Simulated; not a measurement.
# MgPtCl4: what a guessed cell relaxes into, part 2 of 3

Where does this trial cell of MgPtCl4 go when cell and atoms are let free?

DFT PBE, scalar-relativistic, plane waves, PAW.

**4. Final relaxation**

File input.yaml:

```yaml
crystal:
  lattice:
    - [0.0, 4.1268271, 4.1268271]
    - [4.1268271, 0.0, 4.1268271]
    - [4.1268271, 4.1268271, 0.0]
  atoms:
    - { symbol: Mg, position: [0.0, 0.0, 0.0] }
    - { symbol: Pt, position: [0.75, 0.75, 0.75] }
    - { symbol: Cl, position: [0.87321839, 0.37559387, 0.37559387] }
    - { symbol: Cl, position: [0.37559387, 0.37559387, 0.37559387] }
    - { symbol: Cl, position: [0.37559387, 0.87321839, 0.37559387] }
    - { symbol: Cl, position: [0.37559387, 0.37559387, 0.87321839] }
basis:
  ecutwfc: 420
kpoints:
  mp_grid: { grid: [8, 8, 8] }
hamiltonian:
  xc: pbe
scf:
  occupations: { method: gaussian, width: 0.1 }
output:
  forces: true
  stress: true
  eigenvalues: true
  write_density: true
  write_potential: true
  elf: true
  volumetric_format: npy
relax:
  adjacent_minimum: "off"
  f_tol: 0.01
  max_steps: 80
  cell: { stress_tol: 0.05 }
```

Launch:

```sh
dft run input.yaml --threads 1 --pin off --max-ram 2048MiB --backend cpu --events-out ev --progress --plain --runs-dir out
```

The program printed:

```text
Warning: RAYON_NUM_THREADS=1 ignored (pool sized by the plan → 1); use --threads N
Engine: dft, x86_64-unknown-linux-gnu
Pseudopotentials: kind: paw
Pseudopotential: Mg, paw, valence charge 10, recommended cutoff 420 eV (normal), Mg.paw
Pseudopotential: Pt, paw, valence charge 18, recommended cutoff 420 eV (normal), Pt.paw
Pseudopotential: Cl, paw, valence charge 7, recommended cutoff 420 eV (normal), Cl.paw
Functional definition: PBE
  parameter kappa = 0.804
  parameter beta = 0.06672455060314922
  exchange = pbe_x(kappa = kappa, mu = beta*pi^2/3)
  correlation = pbe_c(beta = beta)
Crystal: 6 atoms, lattice volume = 140.566 Å³
Basis set: ecut = 420 eV, 2733 PW (Γ), exchange–correlation on 80×80×80 points (8 copies of the dense FFT grid, shifted against one another)
Bands: 34, of which v1, the nominal top of the filled ones, is band 28 counted from 1 (27 counted from 0)
Symmetry: 24 space group operations
Space group: F-43m (ITA 216), of the structure as read, at distance tolerance 5.2e-5 Å
k-points: 29 of 512 (time reversal used)
Non-local potential: Mg, projectors of the file, l = 0: 3, l = 1: 2, l = 2: 1
Non-local potential: Pt, projectors of the file, l = 0: 3, l = 1: 2, l = 2: 2, l = 3: 1
Non-local potential: Cl, projectors of the file, l = 0: 2, l = 1: 2, l = 2: 2
PAW form: soft (Blöchl's): semilocal exchange-correlation on the pseudo side does not see the compensation charge
PAW one-centre angular grid: Mg, 110 points (default); XC on 64 Gauss nodes
PAW one-centre angular grid: Pt, 590 points (default); XC on 64 Gauss nodes
PAW one-centre angular grid: Cl, 110 points (default); XC on 64 Gauss nodes
Initial density: superposition of atomic densities (neutral atoms: chi_scale 0, normalization atom), corrected by the library's trained network
Initial wavefunctions: pseudopotential atomic-orbital guess
Functional: x = pbe(κ = 0.804, μ = 0.2195149727645171), c = pbe(β = 0.06672455060314922)
SCF iter   1: F=—  HF=-18760.836305 eV  |F-HF|=—  |Δ(HF+E_count)|=         —  Δρ=6.09e-3  dr2=1.10e-1  ethr=1.77e-3  ⟨swp⟩=7.1  Hψ=3865  notcnv=0
preconditioner: auto → Kerker (q_TF=auto, 2.340 Å⁻¹)  [metal: Δε(μ)=0.021 eV  Ē_g=7.269 eV  σ=0.100 eV  W_gap=0.12  n_scr=26 (ndim 8)  ℏωp=19.8 eV  f_vac=0.000  D(μ)=8.01/eV (n_scr^D=64)]
SCF iter   2: F=—  HF=-18760.831098 eV  |F-HF|=—  |Δ(HF+E_count)|=   5.21e-3  Δρ=3.07e-3  dr2=2.30e-2  ethr=1.97e-4  ⟨swp⟩=1.0  Hψ=1218  notcnv=0
SCF iter   3: F=—  HF=-18760.829389 eV  |F-HF|=—  |Δ(HF+E_count)|=   1.71e-3  Δρ=5.31e-4  dr2=3.79e-4  ethr=4.11e-5  ⟨swp⟩=1.0  Hψ=972  notcnv=0
SCF iter   4: F=—  HF=-18760.829406 eV  |F-HF|=—  |Δ(HF+E_count)|=   1.78e-5  Δρ=1.68e-4  dr2=5.30e-5  ethr=6.76e-7  ⟨swp⟩=2.5  Hψ=1669  notcnv=0
SCF iter   5: F=—  HF=-18760.829421 eV  |F-HF|=—  |Δ(HF+E_count)|=   1.47e-5  Δρ=8.10e-5  dr2=1.27e-5  ethr=9.47e-8  ⟨swp⟩=2.0  Hψ=1200  notcnv=0
SCF iter   6: F=—  HF=-18760.829420 eV  |F-HF|=—  |Δ(HF+E_count)|=   9.49e-7  Δρ=2.41e-5  dr2=1.34e-6  ethr=2.27e-8  ⟨swp⟩=2.0  Hψ=1175  notcnv=0
SCF iter   7: F=-18760.829420 eV  HF=-18760.829420 eV  |F-HF|=5.01e-9  |Δ(HF+E_count)|=   5.72e-8  Δρ=4.46e-6  dr2=3.41e-8  ethr=1.79e-10  ⟨swp⟩=8.8  Hψ=6593  notcnv=0
SCF 1 converged in 7 iterations: F = -18760.829420 eV  dr2 = 3.41e-8
relax step   1: F+E_penalty+E_count = -18760.82942017 eV  Δ(F+E_penalty+E_count) = +0.000e0 eV  max|allowed force component| = 5.085e-2 eV/Å  Δτ_max = 0.0000 Å  P = -2.098 GPa  Ω = 140.566 Å³  (7 SCF iters, dr2 threshold 1.00e-7 eV, accepted)
Crystal: 6 atoms, lattice volume = 133.906 Å³
Basis set: ecut = 420 eV, 2685 PW (Γ), exchange–correlation on 80×80×80 points (8 copies of the dense FFT grid, shifted against one another)
Initial density: handed on by an earlier stage of this run
Initial wavefunctions: those handed on with the density
iter 1 solved again at ethr=6.08e-4 eV; its pass at ethr=3.10e-3 eV (dr2=3.41e-1 eV) is discarded
SCF iter   1: F=—  HF=-18760.919935 eV  |F-HF|=—  |Δ(HF+E_count)|=         —  Δρ=9.19e-3  dr2=3.38e-1  ethr=6.08e-4  ⟨swp⟩=1.0  Hψ=4710  notcnv=0
preconditioner: auto → Kerker (q_TF=auto, 2.359 Å⁻¹)  [metal: Δε(μ)=0.027 eV  Ē_g=7.414 eV  σ=0.100 eV  W_gap=0.15  n_scr=26 (ndim 8)  ℏωp=20.3 eV  f_vac=0.000  D(μ)=7.21/eV (n_scr^D=64)]
SCF iter   2: F=—  HF=-18760.895917 eV  |F-HF|=—  |Δ(HF+E_count)|=   2.40e-2  Δρ=3.67e-3  dr2=7.18e-2  ethr=6.04e-4  ⟨swp⟩=1.0  Hψ=986  notcnv=0
SCF iter   3: F=—  HF=-18760.889168 eV  |F-HF|=—  |Δ(HF+E_count)|=   6.75e-3  Δρ=1.64e-3  dr2=3.11e-3  ethr=1.28e-4  ⟨swp⟩=1.0  Hψ=986  notcnv=0
SCF iter   4: F=—  HF=-18760.888704 eV  |F-HF|=—  |Δ(HF+E_count)|=   4.64e-4  Δρ=1.02e-3  dr2=3.26e-3  ethr=5.55e-6  ⟨swp⟩=2.0  Hψ=1714  notcnv=0
SCF iter   5: F=—  HF=-18760.888456 eV  |F-HF|=—  |Δ(HF+E_count)|=   2.48e-4  Δρ=2.68e-4  dr2=2.37e-4  ethr=5.55e-6  ⟨swp⟩=1.0  Hψ=986  notcnv=0
SCF iter   6: F=—  HF=-18760.888441 eV  |F-HF|=—  |Δ(HF+E_count)|=   1.52e-5  Δρ=1.91e-4  dr2=1.17e-4  ethr=4.24e-7  ⟨swp⟩=1.0  Hψ=986  notcnv=0
SCF iter   7: F=—  HF=-18760.888434 eV  |F-HF|=—  |Δ(HF+E_count)|=   7.15e-6  Δρ=1.67e-5  dr2=9.70e-7  ethr=2.10e-7  ⟨swp⟩=1.0  Hψ=986  notcnv=0
SCF iter   8: F=-18760.888434 eV  HF=-18760.888434 eV  |F-HF|=4.84e-9  |Δ(HF+E_count)|=   1.22e-7  Δρ=5.14e-6  dr2=4.83e-8  ethr=1.07e-9  ⟨swp⟩=9.3  Hψ=6713  notcnv=0
SCF 2 converged in 8 iterations: F = -18760.888434 eV  dr2 = 4.83e-8
relax step   2: F+E_penalty+E_count = -18760.88843396 eV  Δ(F+E_penalty+E_count) = -5.901e-2 eV  max|allowed force component| = 3.748e-2 eV/Å  Δτ_max = 0.0112 Å  P = -0.619 GPa  Ω = 133.906 Å³  energy of the carried Pulay correction = +3.078e-4 eV  (8 SCF iters, dr2 threshold 6.00e-7 eV, accepted)
Crystal: 6 atoms, lattice volume = 133.804 Å³
iter 1 solved again at ethr=2.32e-7 eV; its pass at ethr=3.10e-3 eV (dr2=1.30e-4 eV) is discarded
SCF iter   1: F=—  HF=-18760.888926 eV  |F-HF|=—  |Δ(HF+E_count)|=         —  Δρ=1.82e-4  dr2=1.22e-4  ethr=2.32e-7  ⟨swp⟩=1.0  Hψ=3702  notcnv=0
preconditioner: auto → Kerker (q_TF=auto, 2.360 Å⁻¹)  [metal: Δε(μ)=0.019 eV  Ē_g=7.463 eV  σ=0.100 eV  W_gap=0.10  n_scr=26 (ndim 8)  ℏωp=20.3 eV  f_vac=0.000  D(μ)=7.42/eV (n_scr^D=64)]
SCF iter   2: F=—  HF=-18760.888923 eV  |F-HF|=—  |Δ(HF+E_count)|=   2.90e-6  Δρ=7.72e-5  dr2=2.89e-5  ethr=2.18e-7  ⟨swp⟩=1.0  Hψ=986  notcnv=0
SCF iter   3: F=—  HF=-18760.888920 eV  |F-HF|=—  |Δ(HF+E_count)|=   2.40e-6  Δρ=2.38e-5  dr2=1.30e-6  ethr=5.16e-8  ⟨swp⟩=1.0  Hψ=986  notcnv=0
iter 4 did not close the SCF: its close was put off for the readings that it lacked (scf_convergence_deferred on its scf_iter line)
SCF iter   4: F=-18760.888920 eV  HF=-18760.888920 eV  |F-HF|=3.79e-8  |Δ(HF+E_count)|=   2.56e-7  Δρ=4.41e-6  dr2=6.21e-8  ethr=2.32e-9  ⟨swp⟩=1.1  Hψ=989  notcnv=0
iter 5 did not close the SCF: its close was put off for the readings that it lacked (scf_convergence_deferred on its scf_iter line)
SCF iter   5: F=-18760.888920 eV  HF=-18760.888920 eV  |F-HF|=6.54e-9  |Δ(HF+E_count)|=   4.67e-9  Δρ=1.73e-6  dr2=1.09e-8  ethr=1.11e-10  ⟨swp⟩=1.5  Hψ=1118  notcnv=0
SCF iter   6: F=-18760.888920 eV  HF=-18760.888920 eV  |F-HF|=2.33e-10  |Δ(HF+E_count)|=   2.10e-9  Δρ=4.46e-7  dr2=4.64e-10  ethr=1.95e-11  ⟨swp⟩=5.0  Hψ=5487  notcnv=0
SCF 3 converged in 6 iterations: F = -18760.888920 eV  dr2 = 4.64e-10
relax step   3: F+E_penalty+E_count = -18760.88892013 eV  Δ(F+E_penalty+E_count) = -4.862e-4 eV  max|allowed force component| = 3.457e-2 eV/Å  Δτ_max = 0.0004 Å  P = -0.594 GPa  Ω = 133.804 Å³  energy of the carried Pulay correction = +3.126e-4 eV  (6 SCF iters, dr2 threshold 6.00e-7 eV, accepted)
Crystal: 6 atoms, lattice volume = 131.429 Å³
Basis set: ecut = 420 eV, 2637 PW (Γ), exchange–correlation on 80×80×80 points (8 copies of the dense FFT grid, shifted against one another)
iter 1 solved again at ethr=9.47e-5 eV; its pass at ethr=3.10e-3 eV (dr2=5.30e-2 eV) is discarded
SCF iter   1: F=—  HF=-18760.898414 eV  |F-HF|=—  |Δ(HF+E_count)|=         —  Δρ=3.82e-3  dr2=5.52e-2  ethr=9.47e-5  ⟨swp⟩=1.0  Hψ=4648  notcnv=0
preconditioner: auto → Kerker (q_TF=auto, 2.367 Å⁻¹)  [metal: Δε(μ)=0.022 eV  Ē_g=7.522 eV  σ=0.100 eV  W_gap=0.13  n_scr=26 (ndim 8)  ℏωp=20.5 eV  f_vac=0.000  D(μ)=7.08/eV (n_scr^D=64)]
SCF iter   2: F=—  HF=-18760.895038 eV  |F-HF|=—  |Δ(HF+E_count)|=   3.38e-3  Δρ=1.60e-3  dr2=1.28e-2  ethr=9.47e-5  ⟨swp⟩=1.0  Hψ=986  notcnv=0
SCF iter   3: F=—  HF=-18760.893899 eV  |F-HF|=—  |Δ(HF+E_count)|=   1.14e-3  Δρ=5.26e-4  dr2=3.80e-4  ethr=2.29e-5  ⟨swp⟩=1.0  Hψ=986  notcnv=0
SCF iter   4: F=—  HF=-18760.893811 eV  |F-HF|=—  |Δ(HF+E_count)|=   8.88e-5  Δρ=1.47e-4  dr2=5.83e-5  ethr=6.79e-7  ⟨swp⟩=1.4  Hψ=1104  notcnv=0
SCF iter   5: F=—  HF=-18760.893805 eV  |F-HF|=—  |Δ(HF+E_count)|=   5.66e-6  Δρ=8.97e-5  dr2=2.63e-5  ethr=1.04e-7  ⟨swp⟩=1.2  Hψ=1118  notcnv=0
SCF iter   6: F=—  HF=-18760.893803 eV  |F-HF|=—  |Δ(HF+E_count)|=   1.58e-6  Δρ=3.69e-5  dr2=4.71e-6  ethr=4.70e-8  ⟨swp⟩=1.0  Hψ=986  notcnv=0
SCF iter   7: F=-18760.893803 eV  HF=-18760.893803 eV  |F-HF|=1.25e-8  |Δ(HF+E_count)|=   3.43e-7  Δρ=3.92e-6  dr2=2.96e-8  ethr=1.07e-9  ⟨swp⟩=7.0  Hψ=6110  notcnv=0
SCF 4 converged in 7 iterations: F = -18760.893803 eV  dr2 = 2.96e-8
relax step   4: F+E_penalty+E_count = -18760.89380304 eV  Δ(F+E_penalty+E_count) = -4.883e-3 eV  max|allowed force component| = 2.468e-3 eV/Å  Δτ_max = 0.0044 Å  P = +0.038 GPa  Ω = 131.429 Å³  energy of the carried Pulay correction = +4.261e-4 eV  (7 SCF iters, dr2 threshold 6.00e-7 eV, accepted)
Initial wavefunctions: pseudopotential atomic-orbital guess (no wavefunctions were taken with the density)
iter 1 solved again at ethr=7.25e-8 eV; its pass at ethr=3.10e-3 eV (dr2=4.06e-5 eV) is discarded
SCF iter   1: F=—  HF=-18760.893303 eV  |F-HF|=—  |Δ(HF+E_count)|=         —  Δρ=7.05e-5  dr2=1.11e-6  ethr=7.25e-8  ⟨swp⟩=3.0  Hψ=6459  notcnv=0
preconditioner: auto → Kerker (q_TF=auto, 2.367 Å⁻¹)  [metal: Δε(μ)=0.018 eV  Ē_g=7.541 eV  σ=0.100 eV  W_gap=0.10  n_scr=26 (ndim 8)  ℏωp=20.5 eV  f_vac=0.000  D(μ)=7.17/eV (n_scr^D=64)]
SCF iter   2: F=—  HF=-18760.893316 eV  |F-HF|=—  |Δ(HF+E_count)|=   1.28e-5  Δρ=3.59e-5  dr2=2.78e-7  ethr=1.97e-9  ⟨swp⟩=2.0  Hψ=1693  notcnv=0
SCF iter   3: F=—  HF=-18760.893316 eV  |F-HF|=—  |Δ(HF+E_count)|=   2.82e-7  Δρ=3.76e-6  dr2=5.74e-9  ethr=4.97e-10  ⟨swp⟩=2.0  Hψ=1782  notcnv=0
SCF iter   4: F=—  HF=-18760.893316 eV  |F-HF|=—  |Δ(HF+E_count)|=   5.97e-9  Δρ=6.40e-7  dr2=7.92e-10  ethr=1.03e-11  ⟨swp⟩=2.1  Hψ=1771  notcnv=0
SCF iter   5: F=—  HF=-18760.893316 eV  |F-HF|=—  |Δ(HF+E_count)|=  5.09e-11  Δρ=2.20e-7  dr2=1.36e-10  ethr=1.42e-12  ⟨swp⟩=1.1  Hψ=989  notcnv=0
SCF iter   6: F=-18760.893316 eV  HF=-18760.893316 eV  |F-HF|=7.28e-12  |Δ(HF+E_count)|=  1.09e-11  Δρ=4.64e-8  dr2=4.01e-12  ethr=1.00e-12  ⟨swp⟩=5.4  Hψ=4192  notcnv=0
SCF 5 converged in 6 iterations: F = -18760.893316 eV  dr2 = 4.01e-12
relax step   5: F+E_penalty+E_count = -18760.89331581 eV  Δ(F+E_penalty+E_count) = +4.872e-4 eV  max|allowed force component| = 2.474e-3 eV/Å  Δτ_max = 0.0000 Å  P = +0.040 GPa  Ω = 131.429 Å³  stress off target by 4.00e-2 GPa  SCF on the basis re-selected at this cell (its energy is not comparable with the rows above)  (6 SCF iters)
basis re-selected at this cell: Δ(F+E_penalty+E_count) = +4.872e-4 eV, ΔP = +0.002 GPa vs the last step (what re-selecting the basis moved, of the pressure what is left beyond the Pulay correction that the steps carried, after the strain that the cell walked since its last selection, with what the two solves' SCF thresholds leave and, on support functions, any second-order correction that the steps lacked; it is no measure of the basis error at this ecutwfc). This SCF's stress stands 4.00e-2 GPa from its target on what of the cell is left free (relax.cell.stress_tol is 5.00e-2 GPa) and its largest allowed force component is 2.47e-3 eV/Å (relax.f_tol is 1.00e-2 eV/Å): within both
SCF converged after 6 iterations
Free energy (F): -18760.893316 eV
Harris-Foulkes:  -18760.893316 eV  (|F-HF|=7.28e-12)
Internal energy: -18760.857453 eV  (E = F + TS)
E sigma→0 (E₀):  -18760.875385 eV
Entropy (-TS):   -0.035862 eV (-5.977 meV/atom)
Fermi energy:    6.137001 eV
--- Per-component energies (eV) ---
  E_band       = -760.241039
  E_kinetic    = 1353.847196
  E_local      = -4931.603354  (includes V_loc(G=0)·N_el)
  E_nonlocal   = 414.817775
  E_hartree    = 1763.660878
  E_xc         = -711.786331
  E_vxc        = -818.206536  (∫ρ·V_xc dr)
  E_paw        = -12384.578942  (= ΣΔE_a)
  E_vpaw       = -306.418458  (= ΣTr[D̂ρ^β])
  E_aug_tail   = 0.000581  (compensation charges beyond the density's cutoff)
  E_ewald      = -4265.215256
  E_smearing   = -0.035862  (= −TS)
  E_closure    = 0.000000  (closes the sum)
  Σ components = -18760.893316   (vs F -18760.893316, Δ=0.00e0)
--- Forces (eV/Å), atoms counted from 1 ---
  atom   1  Mg    -0.00000000     0.00000000     0.00000000
  atom   2  Pt     0.00000000    -0.00000000    -0.00000000
  atom   3  Cl     0.00247384    -0.00247384    -0.00247384
  atom   4  Cl     0.00247384     0.00247384     0.00247384
  atom   5  Cl    -0.00247384     0.00247384    -0.00247384
  atom   6  Cl    -0.00247384    -0.00247384     0.00247384
  max |Σ_I F_I| component: 3.77e-17 eV/Å
--- Stress (GPa, compression-positive) ---
        0.039962       0.000000      -0.000000
        0.000000       0.039962      -0.000000
       -0.000000      -0.000000       0.039962
  P = ⅓ Tr σ = 0.0400 GPa (0.400 kbar)
--- Band table (eV; the first three rows and the last of 29) ---
  k-point 0: bands = ["-89.9553", "-71.4344", "-44.2660", "-44.2660", "-44.2660", "-38.1873", "-38.1873", "-38.1873", "-9.9954", "-7.8657", "-7.8657", "-7.8657", "-0.1758", "1.3949", "1.3949", "1.3949", "2.2533", "2.2533", "4.3196", "5.4422", "5.4422", "5.4422", "5.5555", "5.5555", "5.5555", "5.9033", "5.9033", "6.4416", "6.4416", "6.4416", "9.2952", "9.5125", "9.5125", "9.5125"]
  k-point 1: bands = ["-89.9553", "-71.4344", "-44.2660", "-44.2660", "-44.2660", "-38.1873", "-38.1873", "-38.1873", "-9.9482", "-7.9546", "-7.8694", "-7.8694", "-0.0328", "1.3518", "1.4629", "1.4629", "2.2876", "2.2876", "4.5202", "5.1938", "5.1938", "5.3760", "5.5582", "5.6151", "5.6151", "5.8752", "5.8752", "6.1788", "6.4164", "6.4164", "8.4577", "9.7004", "9.7004", "10.6455"]
  k-point 2: bands = ["-89.9553", "-71.4344", "-44.2660", "-44.2660", "-44.2660", "-38.1873", "-38.1873", "-38.1873", "-9.8171", "-8.1824", "-7.8781", "-7.8781", "0.2852", "1.3690", "1.6196", "1.6196", "2.4281", "2.4281", "4.6867", "4.6867", "4.6947", "5.2962", "5.5649", "5.6504", "5.6504", "5.7544", "5.7544", "5.7646", "6.3987", "6.3987", "7.8641", "10.1972", "10.1972", "11.7911"]
  k-point 28: bands = ["-89.9553", "-71.4344", "-44.2660", "-44.2660", "-44.2660", "-38.1873", "-38.1873", "-38.1873", "-9.0849", "-9.0803", "-7.9229", "-7.9197", "1.5831", "1.6201", "1.6960", "1.7421", "3.1370", "3.2036", "3.3451", "3.3611", "4.5159", "4.7334", "5.2396", "5.3285", "5.3654", "5.4513", "5.7162", "5.8590", "6.0801", "7.2348", "7.9289", "10.4225", "10.5912", "12.1539"]
--- Relaxed structure (4 steps of the walk, 4 accepted, 1 SCFs on fresh bases) ---
  F+E_penalty+E_count = -18760.89331581 eV   max|allowed force component| = 2.474e-3 eV/Å   (the final SCF, on the basis selected at the relaxed cell)
  cell:  # Å, volume = 131.4294 Å³
    - [4.6332824175645356e-33, 4.035408255742157, 4.035408255742157]
    - [4.035408255742157, 1.3098130601289823e-32, 4.035408255742157]
    - [4.035408255742157, 4.035408255742157, -3.5732899064432235e-33]
  atoms:
    - { symbol: Mg, position: [-3.557673743849114e-20, -3.4482068594227004e-20, 5.473344221316468e-22] }
    - { symbol: Pt, position: [0.75, 0.75, 0.75] }
    - { symbol: Cl, position: [0.8745613171143094, 0.37514622762856353, 0.37514622762856353] }
    - { symbol: Cl, position: [0.37514622762856353, 0.37514622762856353, 0.37514622762856353] }
    - { symbol: Cl, position: [0.37514622762856353, 0.8745613171143094, 0.37514622762856353] }
    - { symbol: Cl, position: [0.37514622762856353, 0.37514622762856353, 0.8745613171143094] }
```

Wall time 31 s (1 thread of AMD EPYC 9R14 (Zen 4), shared host); peak memory 0.5 GiB.

The steps of the relaxation:

| step | E - E(step 1) (eV/cell) | largest force component (eV/Å) | pressure (GPa) | volume (Å³) |
| --- | --- | --- | --- | --- |
| 1 | 0.0000 | 0.0508 | -2.10 | 140.57 |
| 2 | -0.0590 | 0.0375 | -0.62 | 133.91 |
| 3 | -0.0595 | 0.0346 | -0.59 | 133.80 |
| 4 | -0.0644 | 0.0025 | 0.04 | 131.43 |
| 5 | -0.0639 | 0.0025 | 0.04 | 131.43 |

Step 1 is the start. Step 5 repeats the geometry before it on a plane-wave basis chosen anew for that cell, so its energy need not be comparable with the rows above.

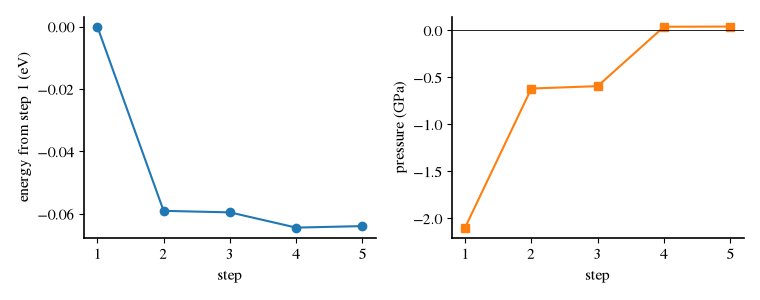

Energy and pressure along the relaxation.

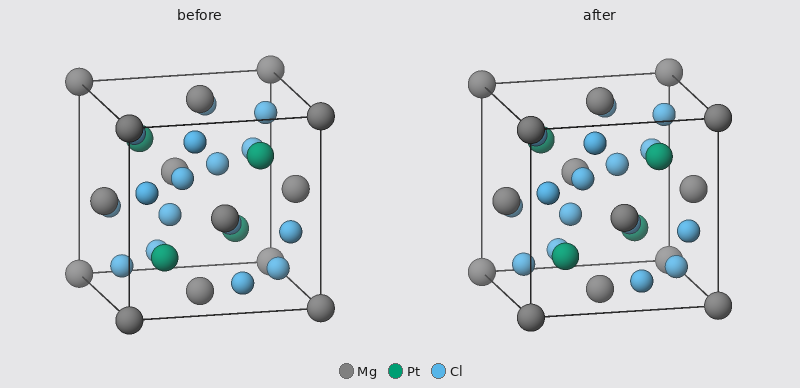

Before and after, at one scale.

Lengths and angles in the start's conventional setting:

|  | before | after | change |
| --- | --- | --- | --- |
| a (Å) | 8.254 | 8.071 | -2.2 % |
| b (Å) | 8.254 | 8.071 | -2.2 % |
| c (Å) | 8.254 | 8.071 | -2.2 % |
| volume (Å³/atom) | 23.43 | 21.90 | -6.5 % |
| shortest distance (Å) | 2.904 | 2.850 | -1.9 % |
| space group (0.01 Å) | F-43m | F-43m | same |

Forces and stress were held to the start's 24 operations: a distortion of lower symmetry was not tested.

Axes a, b and c in the maps are those of this run's conventional cell (a, b, c = 8.071, 8.071, 8.071 Å).

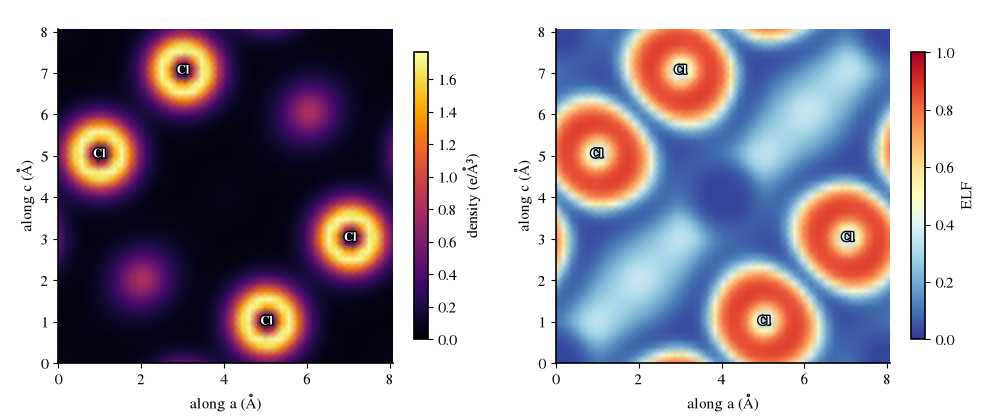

Density (left) and ELF (right) in a lattice plane of the grid's cell (edges 8.07 and 8.07 Å, at 0.125 of the third edge), which holds Cl. Only atoms in the plane are labelled. Both are smooth fields of the valence electrons: close to the nuclei they are not physical.

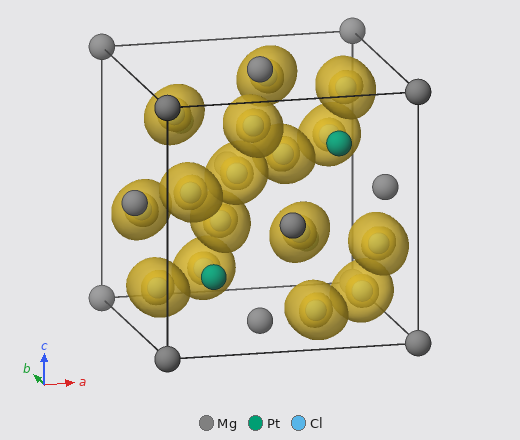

Surface of ELF = 0.82, drawn in one cell.

Maxima of ELF outside the ion cores: 0.88 in the shell around Cl, 0.8 Å from Cl.

[end of part 2 of 3]
